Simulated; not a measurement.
# Band structure of PtTe₂

A single layer of PtTe₂ with a hexagonal cell, 2.8 Å from its lowest to its highest nuclei, with a = 4.025 Å in the plane. These bands were taken from a PBE calculation by the program (a plane-wave cutoff of 420 eV and 8 × 8 × 1 k-points). Zero is the top of the valence band.

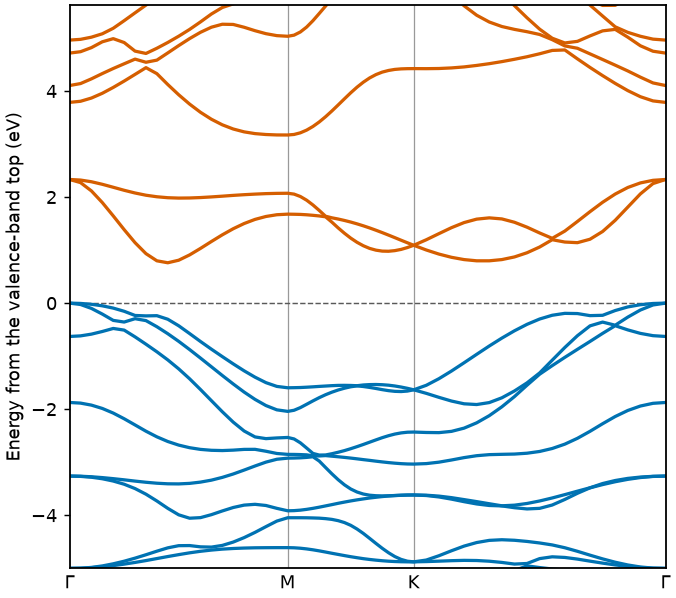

**Where on the path does the valence band peak?** At Γ.

**Where does the lowest empty state lie?** Between Γ and M (about 45 % of the way from Γ).

**Is the gap on this path direct, and how large is it?** Indirect, 0.76 eV; the smallest vertical gap is 1.04 eV.

Spin–orbit coupling is left out.

The run (SCF and bands, PBE, Te2Pt, 3 atoms, k-mesh 8×8×1, cutoff 420 eV) took 2.9 s on 4 threads of Intel Xeon Platinum 8488C (Sapphire Rapids), shared host.
